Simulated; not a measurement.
# La on the Th site in ThSiO₄: how the atoms around it move

La on the Th site in ThSiO₄, a crystal with space group I4₁/amd: charge state −1, in a supercell of 48 atoms. The atoms were relaxed with PBEsol.

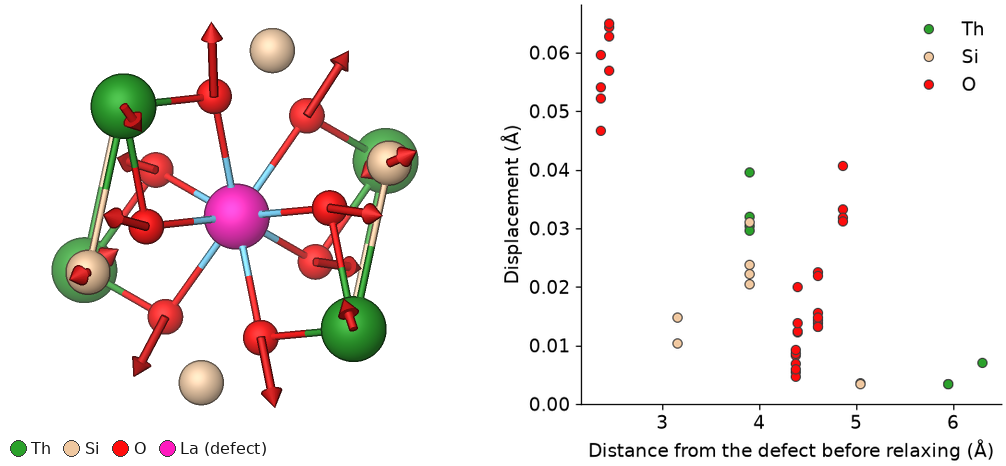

Left: the surroundings of the defect before relaxing, with arrows 23 times as long as the displacements. Right: how far each other atom moves.

The nearest neighbours of the La atom are eight O. Their distance from it grows from 2.41 to 2.46 Å on average. The largest displacement of another atom is 0.07 Å; beyond 4.8 Å, half the shortest distance between a defect and its periodic image, no atom moves by more than 0.05 Å.

Measured cost: 19 s on 4 threads of Arm Neoverse V1, shared host (relaxation of atoms, PBEsol, LaTh7Si8O32, 48 atoms, charge -1, k-mesh 1×1×1, cutoff 420 eV).
